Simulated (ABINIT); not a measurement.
# BaTe (Fm-3m): G0W0 in ABINIT against the screening cutoff in the self-energy

How does the gap of BaTe (Fm-3m) converge in the screening cutoff in the self-energy?

Program: ABINIT 10.8.3. Level of theory: PBE and many-body steps on it, plane waves. Results are calculated unless marked as measured.

The database entry behind the starting cell differs from later determinations by our own check (about 0.2 % short), so it need not match the best structure at ambient conditions.

## Step 1: The starting structure

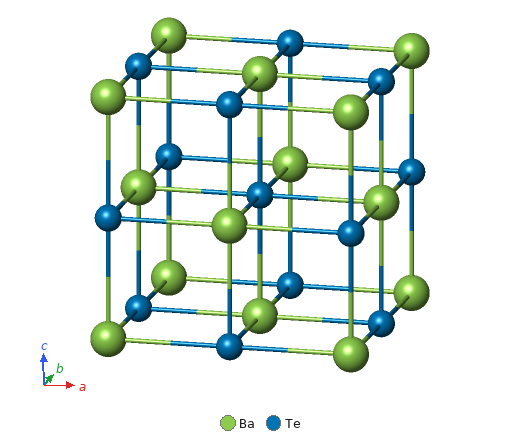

The starting structure, seen slightly off an axis (barium green, tellurium blue). This picture shows the conventional cell, with its axes. Some periodic images of atoms are drawn too.

The cell and positions come from the Crystallography Open Database and are kept as given unless a step says otherwise. Spin-orbit coupling is left out unless a step names it.

## Step 2: Screening, 2×2×2 mesh, 151 bands, screening to 176.9 eV

This step: ABINIT 10.8.3; RPA screening on PBE, plane waves, norm-conserving pseudopotentials.

The RPA dielectric matrix is built and inverted for each q.

run.abi reads:

```
acell 3*1.0 Angstrom
rprim 
  -0.000000000000 3.493000000000 3.493000000000
  3.493000000000 -0.000000000000 3.493000000000
  3.493000000000 3.493000000000 -0.000000000000
ntypat 2
znucl 56 52
natom 2
typat 1 2
xred 
  0.000000000000 0.000000000000 0.000000000000
  0.500000000000 0.500000000000 0.500000000000
pp_dirpath "pseudos"
pseudos "Ba.upf, Te.upf"
ecut 34
ngkpt 2 2 2
nshiftk 1
shiftk 0 0 0
kptopt 1
chksymbreak 0
istwfk *1
occopt 1
irdwfk 1
optdriver 3
nband 151
ecuteps 6.5
inclvkb 2
awtr 1
symchi 1
indata_prefix "in"
outdata_prefix "out"
tmpdata_prefix "tmp"
```

Command:

```
> OMP_NUM_THREADS=1 mpirun -n 4 abinit run.abi > log
```

The program printed:

```text
.Version 10.8.3 of ABINIT. v10.8.2 released Aug 2026.

 Symmetries : space group Fm -3 m (#225); Bravais cF (face-center cubic)
[... echo of the input left out ...]
== DATASET  1 ==================================================================
-   mpi_nproc: 4, omp_nthreads: 1 (-1 if OMP is not activated)

--- !DatasetInfo
iteration_state: {dtset: 1, }
dimensions: {natom: 2, nkpt: 3, mband: 151, nsppol: 1, nspinor: 1, nspden: 1, mpw: 5577, }
cutoff_energies: {ecut:  34.0, pawecutdg:  -1.0, }
electrons: {nelect:   2.60000000E+01, charge:   0.00000000E+00, occopt:   1.00000000E+00, tsmear:   1.00000000E-02, }

 SCREENING: Calculation of the susceptibility and dielectric matrices

 Based on a program developped by R.W. Godby, V. Olevano, G. Onida, and L. Reining.
 Incorporated in ABINIT by V. Olevano, G.-M. Rignanese, and M. Torrent.
.Using double precision arithmetic ; gwpc =  8

[... cell and pseudopotentials left out ...]
--------------------------------------------------------------------------------

 ==== K-mesh for the wavefunctions ====
 Number of points in the irreducible wedge :     3
[... list of points left out ...]
 Together with 48 symmetry operations and time-reversal symmetry
 yields     8 points in the full Brillouin Zone.

 ==== Q-mesh for the screening function ====
 Number of points in the irreducible wedge :     3
[... list of points left out ...]
 Together with 48 symmetry operations and time-reversal symmetry
 yields     8 points in the full Brillouin Zone.

 setmesh: FFT mesh size selected  =    36x   36x   36
          total number of points  =        46656

 vcoul_init : cutoff-mode = AUXILIARY_FUNCTION
 q-points for optical limit:   1
     1)      0.000010    0.000020    0.000030

- screening: taking advantage of time-reversal symmetry
- Maximum band index for partially occupied states nbvw = 13
- Remaining bands to be divided among processors   nbcw = 138
- Number of bands treated by each node ~34

 Number of electrons calculated from density =   26.0000; Expected =   26.0000
 average of density, n =  0.045201
 r_s =    1.7415
 omega_plasma =   20.5084 [eV]

 calculating chi0 at frequencies [eV] :
  1    0.000000E+00    0.000000E+00
  2    0.000000E+00    2.050837E+01

--------------------------------------------------------------------------------
  q-point number  1        q = ( 0.000000, 0.000000, 0.000000) [r.l.u.]
--------------------------------------------------------------------------------
[... chi0 elements left out ...]
 For q-point:  0.000010 0.000020 0.000030
  dielectric constant =  11.8692
  dielectric constant without local fields =  14.2888

  Average fulfillment of the sum rule on Im[epsilon] for q-point    1 :     83.87  [%]
[... wings left out ...]
  q-point number  2        q = ( 0.500000, 0.000000, 0.000000) [r.l.u.]
--------------------------------------------------------------------------------
[... chi0 elements left out ...]
  Average fulfillment of the sum rule on Im[epsilon] for q-point    2 :     92.20  [%]

 [... 1 further q-points ...]
```

Run time: 18 s. Hardware: 4 MPI ranks of Arm Neoverse N1, shared host; peak memory 0.87 GiB.

This step gave:

| Quantity | Value |
| --- | --- |
| ε∞ with local fields, on this mesh, along the program's q direction | 11.87 |
| the same without local fields | 14.29 |
| plasma frequency | 20.51 eV |
| plane waves in the screening matrix | 459 |

Local fields lower ε∞ by 17 %. On a Γ-centred mesh this coarse the value itself is usually too large, while a short band sum pulls it down.

## Step 3: 0.7 Ha

This step: G0W0 on PBE, plane waves, norm-conserving pseudopotentials.

Edit run.abi of step 2 so:

```diff
@@ -23,8 +23,17 @@
 irdwfk 1
-optdriver 3
+optdriver 4
 nband 151
-ecuteps 6.5
-inclvkb 2
-awtr 1
-symchi 1
+gwcalctyp 0
+ecutsigx 34
+symsigma 1
+nkptgw 2
+kptgw 
+  0.0000000000 0.0000000000 0.0000000000
+  0.5000000000 0.5000000000 0.0000000000
+bdgw 
+  11 17
+  12 15
+ecuteps 0.7
+irdscr 1
+ppmodel 1
 indata_prefix "in"
```

The program printed:

```text
.Version 10.8.3 of ABINIT. v10.8.2 released Aug 2026.

 Symmetries : space group Fm -3 m (#225); Bravais cF (face-center cubic)
[... echo of the input left out ...]
== DATASET  1 ==================================================================
-   mpi_nproc: 4, omp_nthreads: 1 (-1 if OMP is not activated)

--- !DatasetInfo
iteration_state: {dtset: 1, }
dimensions: {natom: 2, nkpt: 3, mband: 151, nsppol: 1, nspinor: 1, nspden: 1, mpw: 5577, }
cutoff_energies: {ecut:  34.0, pawecutdg:  -1.0, }
electrons: {nelect:   2.60000000E+01, charge:   0.00000000E+00, occopt:   1.00000000E+00, tsmear:   1.00000000E-02, }

 SIGMA: Calculation of the GW corrections

 Based on a program developped by R.W. Godby, V. Olevano, G. Onida, and L. Reining.
 Incorporated in ABINIT by V. Olevano, G.-M. Rignanese, and M. Torrent.
.Using double precision arithmetic ; gwpc =  8

[... cell and pseudopotentials left out ...]
--------------------------------------------------------------------------------

 ==== K-mesh for the wavefunctions ====
 Number of points in the irreducible wedge :     3
[... list of points left out ...]
 Together with 48 symmetry operations and time-reversal symmetry
 yields     8 points in the full Brillouin Zone.

 ==== Q-mesh for screening function ====
 Number of points in the irreducible wedge :     3
[... list of points left out ...]
 Together with 48 symmetry operations and time-reversal symmetry
 yields     8 points in the full Brillouin Zone.

 vcoul_init : cutoff-mode = AUXILIARY_FUNCTION
 q-points for optical limit:   1
     1)      0.000010    0.000020    0.000030
 setmesh: FFT mesh size selected  =    50x   50x   50
          total number of points  =       125000

 Number of electrons calculated from density =   26.0000; Expected =   26.0000
 average of density, n =  0.045201
 r_s =    1.7415
 omega_plasma =   20.5084 [eV]

 === KS Band Gaps ===
  >>>> For spin  1
   Minimum direct gap =   1.9141 [eV], located at k-point      :   0.5000  0.5000  0.0000
   Fundamental gap    =   1.5408 [eV], Top of valence bands at :   0.0000  0.0000  0.0000
                                       Bottom of conduction at :   0.5000  0.5000  0.0000
 SIGMA fundamental parameters:
 PLASMON POLE MODEL  1
 number of plane-waves for SigmaX                 5577
 number of plane-waves for SigmaC and W             15
 number of plane-waves for wavefunctions          5577
 number of bands                                   151
 number of independent spin polarizations            1
 number of spinorial components                      1
 number of k-points in IBZ                           3
 number of q-points in IBZ                           3
 number of symmetry operations                      48
 number of k-points in BZ                            8
 number of q-points in BZ                            8
 number of frequencies for dSigma/dE                 9
 frequency step for dSigma/dE [eV]                0.25
 number of omega for Sigma on real axis              0
 max omega for Sigma on real axis  [eV]           0.00
 zcut for avoiding poles [eV]                     0.10

 EPSILON^-1 parameters (SCR file):
 dimension of the eps^-1 matrix on file            459
 dimension of the eps^-1 matrix used                15
 number of plane-waves for wavefunctions          5577
 number of bands                                   151
 number of q-points in IBZ                           3
 number of frequencies                               2
 number of real frequencies                          1
 number of imag frequencies                          1

 matrix elements of self-energy operator (all in [eV])

 Perturbative Calculation

--- !SelfEnergy_ee
iteration_state: {dtset: 1, }
kpoint     : [   0.000,    0.000,    0.000, ]
spin       : 1
KS_gap     :    2.952
QP_gap     :    3.816
Delta_QP_KS:    0.864
data: !SigmaeeData |
     Band     E0 <VxcDFT>   SigX SigC(E0)      Z dSigC/dE  Sig(E)    E-E0       E
       11   3.636 -11.650 -14.560   2.247   0.822  -0.216 -12.195  -0.546   3.090
       12   3.636 -11.650 -14.560   2.247   0.822  -0.216 -12.195  -0.546   3.090
       13   3.636 -11.650 -14.560   2.247   0.822  -0.216 -12.195  -0.546   3.090
       14   6.588  -8.112  -4.136  -3.591   0.827  -0.209  -7.794   0.318   6.906
       15   6.594  -8.447  -4.047  -3.480   0.822  -0.217  -7.691   0.755   7.349
       16   6.594  -8.447  -4.047  -3.480   0.822  -0.217  -7.691   0.755   7.349
       17   6.594  -8.447  -4.047  -3.480   0.822  -0.217  -7.691   0.755   7.349

--- !SelfEnergy_ee
iteration_state: {dtset: 1, }
kpoint     : [   0.500,    0.500,    0.000, ]
spin       : 1
KS_gap     :    1.914
QP_gap     :    2.949
Delta_QP_KS:    1.035
data: !SigmaeeData |
     Band     E0 <VxcDFT>   SigX SigC(E0)      Z dSigC/dE  Sig(E)    E-E0       E
       12   3.263 -11.355 -14.238   2.206   0.821  -0.218 -11.911  -0.557   2.706
       13   3.263 -11.355 -14.238   2.206   0.821  -0.218 -11.911  -0.557   2.706
       14   5.177  -7.544  -3.643  -3.320   0.824  -0.213  -7.066   0.478   5.655
       15   8.114 -10.441  -5.557  -3.314   0.824  -0.213  -9.146   1.295   9.409

== END DATASET(S) ==============================================================
================================================================================

 -outvars: echo values of variables after computation  --------
           etotal      0.0000000000E+00
            nband         151
             nkpt           3
          spgroup         225
 [... the other variables as echoed above ...]

 Calculation completed.
```

Elapsed: 5.6 s, on 4 MPI ranks; peak memory 0.2 GiB; 22 s of CPU time.

This step gave:

| Quantity | Value |
| --- | --- |
| G0W0 gap on the points computed | 2.565 eV |
| starting gap on the mesh | 1.541 eV |
| k of the valence top | 0, 0, 0 |
| k of the conduction bottom | 0.5, 0.5, 0 |
| Z at the valence top | 0.822 |
| Z at the conduction bottom | 0.824 |
| least direct G0W0 gap on the computed points | 2.949 eV |

## Step 4: 1.3 Ha

Edit run.abi of step 3 so:

```diff
@@ -35,3 +35,3 @@
   12 15
-ecuteps 0.7
+ecuteps 1.3
 irdscr 1
```

The program printed:

```text
.Version 10.8.3 of ABINIT. v10.8.2 released Aug 2026.

 Symmetries : space group Fm -3 m (#225); Bravais cF (face-center cubic)
[... echo of the input left out ...]
== DATASET  1 ==================================================================
-   mpi_nproc: 4, omp_nthreads: 1 (-1 if OMP is not activated)

--- !DatasetInfo
iteration_state: {dtset: 1, }
dimensions: {natom: 2, nkpt: 3, mband: 151, nsppol: 1, nspinor: 1, nspden: 1, mpw: 5577, }
cutoff_energies: {ecut:  34.0, pawecutdg:  -1.0, }
electrons: {nelect:   2.60000000E+01, charge:   0.00000000E+00, occopt:   1.00000000E+00, tsmear:   1.00000000E-02, }

 SIGMA: Calculation of the GW corrections

 Based on a program developped by R.W. Godby, V. Olevano, G. Onida, and L. Reining.
 Incorporated in ABINIT by V. Olevano, G.-M. Rignanese, and M. Torrent.
.Using double precision arithmetic ; gwpc =  8

[... cell and pseudopotentials left out ...]
--------------------------------------------------------------------------------

 ==== K-mesh for the wavefunctions ====
 Number of points in the irreducible wedge :     3
[... list of points left out ...]
 Together with 48 symmetry operations and time-reversal symmetry
 yields     8 points in the full Brillouin Zone.

 ==== Q-mesh for screening function ====
 Number of points in the irreducible wedge :     3
[... list of points left out ...]
 Together with 48 symmetry operations and time-reversal symmetry
 yields     8 points in the full Brillouin Zone.

 vcoul_init : cutoff-mode = AUXILIARY_FUNCTION
 q-points for optical limit:   1
     1)      0.000010    0.000020    0.000030
 setmesh: FFT mesh size selected  =    50x   50x   50
          total number of points  =       125000

 Number of electrons calculated from density =   26.0000; Expected =   26.0000
[...]
number of omega for Sigma on real axis              0
 max omega for Sigma on real axis  [eV]           0.00
 zcut for avoiding poles [eV]                     0.10

 EPSILON^-1 parameters (SCR file):
 dimension of the eps^-1 matrix on file            459
 dimension of the eps^-1 matrix used                51
 number of plane-waves for wavefunctions          5577
 number of bands                                   151
 number of q-points in IBZ                           3
 number of frequencies                               2
 number of real frequencies                          1
 number of imag frequencies                          1

 matrix elements of self-energy operator (all in [eV])

 Perturbative Calculation

--- !SelfEnergy_ee
iteration_state: {dtset: 1, }
kpoint     : [   0.000,    0.000,    0.000, ]
spin       : 1
KS_gap     :    2.952
QP_gap     :    3.828
Delta_QP_KS:    0.877
data: !SigmaeeData |
     Band     E0 <VxcDFT>   SigX SigC(E0)      Z dSigC/dE  Sig(E)    E-E0       E
       11   3.636 -11.650 -14.560   2.043   0.806  -0.241 -12.349  -0.699   2.937
       12   3.636 -11.650 -14.560   2.043   0.806  -0.241 -12.349  -0.699   2.937
       13   3.636 -11.650 -14.560   2.043   0.806  -0.241 -12.349  -0.699   2.937
[...]
--- !SelfEnergy_ee
iteration_state: {dtset: 1, }
kpoint     : [   0.500,    0.500,    0.000, ]
spin       : 1
KS_gap     :    1.914
QP_gap     :    2.942
Delta_QP_KS:    1.027
data: !SigmaeeData |
     Band     E0 <VxcDFT>   SigX SigC(E0)      Z dSigC/dE  Sig(E)    E-E0       E
[...]
14   5.177  -7.544  -3.643  -3.511   0.818  -0.222  -7.225   0.318   5.495
       15   8.114 -10.441  -5.557  -3.713   0.814  -0.228  -9.488   0.954   9.067

== END DATASET(S) ==============================================================
================================================================================

 -outvars: echo values of variables after computation  --------
           etotal      0.0000000000E+00
            nband         151
             nkpt           3
          spgroup         225
 [... the other variables as echoed above ...]

 Calculation completed.
```

Wall time 6 s (4 MPI ranks); peak memory 0.2 GiB.

Numbers from this step:

| Property | Result |
| --- | --- |
| G0W0 gap on the points computed | 2.558 eV |
| starting gap on the mesh | 1.541 eV |
| k of the valence top | 0, 0, 0 |
| k of the conduction bottom | 0.5, 0.5, 0 |
| Z at the valence top | 0.806 |
| Z at the conduction bottom | 0.818 |
| least direct G0W0 gap on the computed points | 2.942 eV |

## Step 5: 2.3 Ha

The self-energy is evaluated for the states that the input lists, and the levels follow from it, in one-shot runs by the linearised quasiparticle equation.

Edit run.abi of step 4 so:

```diff
@@ -35,3 +35,3 @@
   12 15
-ecuteps 1.3
+ecuteps 2.3
 irdscr 1
```

The program printed:

```text
.Version 10.8.3 of ABINIT. v10.8.2 released Aug 2026.

 Symmetries : space group Fm -3 m (#225); Bravais cF (face-center cubic)
[... echo of the input left out ...]
== DATASET  1 ==================================================================
-   mpi_nproc: 4, omp_nthreads: 1 (-1 if OMP is not activated)

--- !DatasetInfo
iteration_state: {dtset: 1, }
dimensions: {natom: 2, nkpt: 3, mband: 151, nsppol: 1, nspinor: 1, nspden: 1, mpw: 5577, }
cutoff_energies: {ecut:  34.0, pawecutdg:  -1.0, }
[...]
Band     E0 <VxcDFT>   SigX SigC(E0)      Z dSigC/dE  Sig(E)    E-E0       E
[...]
14   5.177  -7.544  -3.643  -3.539   0.817  -0.224  -7.248   0.295   5.472
       15   8.114 -10.441  -5.557  -3.874   0.810  -0.234  -9.623   0.819   8.932

== END DATASET(S) ==============================================================
================================================================================

 -outvars: echo values of variables after computation  --------
           etotal      0.0000000000E+00
            nband         151
             nkpt           3
          spgroup         225
 [... the other variables as echoed above ...]

 Calculation completed.
```

Run time: 7.1 s. Hardware: 4 MPI ranks; peak memory 0.7 GiB; 28 s of CPU time.

This step gave:

```yaml
g0w0_gap_on_the_points_computed: 2.668 eV
starting_gap_on_the_mesh: 1.541 eV
k_of_the_valence_top: 0, 0, 0
k_of_the_conduction_bottom: 0.5, 0.5, 0
least_direct_g0w0_gap_on_the_computed_points: 3.040 eV
```

The gap on the mesh goes from 1.54 eV to 2.67 eV, a correction of +1.13 eV.

## Step 6: 3.2 Ha

Edit run.abi of step 5 so:

```diff
@@ -35,3 +35,3 @@
   12 15
-ecuteps 2.3
+ecuteps 3.2
 irdscr 1
```

The program printed:

```text
.Version 10.8.3 of ABINIT. v10.8.2 released Aug 2026.

 Symmetries : space group Fm -3 m (#225); Bravais cF (face-center cubic)
[... echo of the input left out ...]
== DATASET  1 ==================================================================
-   mpi_nproc: 4, omp_nthreads: 1 (-1 if OMP is not activated)

--- !DatasetInfo
iteration_state: {dtset: 1, }
dimensions: {natom: 2, nkpt: 3, mband: 151, nsppol: 1, nspinor: 1, nspden: 1, mpw: 5577, }
cutoff_energies: {ecut:  34.0, pawecutdg:  -1.0, }
[...]
Band     E0 <VxcDFT>   SigX SigC(E0)      Z dSigC/dE  Sig(E)    E-E0       E
[...]
14   5.177  -7.544  -3.643  -3.532   0.817  -0.225  -7.243   0.301   5.478
       15   8.114 -10.441  -5.557  -3.908   0.809  -0.235  -9.651   0.790   8.904

== END DATASET(S) ==============================================================
================================================================================

 -outvars: echo values of variables after computation  --------
           etotal      0.0000000000E+00
            nband         151
             nkpt           3
          spgroup         225
 [... the other variables as echoed above ...]

 Calculation completed.
```

The job ended after 8.8 s (4 MPI ranks; peak memory 0.68 GiB).

This step gave:

| Item | Value |
| --- | --- |
| G0W0 gap on the points computed | 2.727 eV |
| starting gap on the mesh | 1.541 eV |
| k of the valence top | 0, 0, 0 |
| k of the conduction bottom | 0.5, 0.5, 0 |
| least direct G0W0 gap on the computed points | 3.093 eV |

Against the run before, the gap moves by +0.059 eV.

(Continued in part 2 of 2.)

[Paths, hosts, dates, memory and timing lines, banners, echoed tables and standing remarks are left out of the program output.]

[Logs are printed without paths, hosts, clocks, repeated set-up lines and the standing remarks that a program may print on its own settings, such as how far it seeks lower states.]

[Runs of the session that timed out or met a known fault of the program may be left out.]

[Hosts, paths, dates, database ids (printed as entryN), source tags and the programs' standing remarks are cut or masked in the printed files.]

[G0W0 gaps are taken among the corrected bands and points alone; a level outside them can change the order at an edge.]

[Where the unnamed code stands beside ABINIT at settings called matched, ABINIT's density can come from a denser mesh and the files from another edition; pairs whose starting gaps differed by over 0.03 eV were left out, so agreement reads better than it is.]
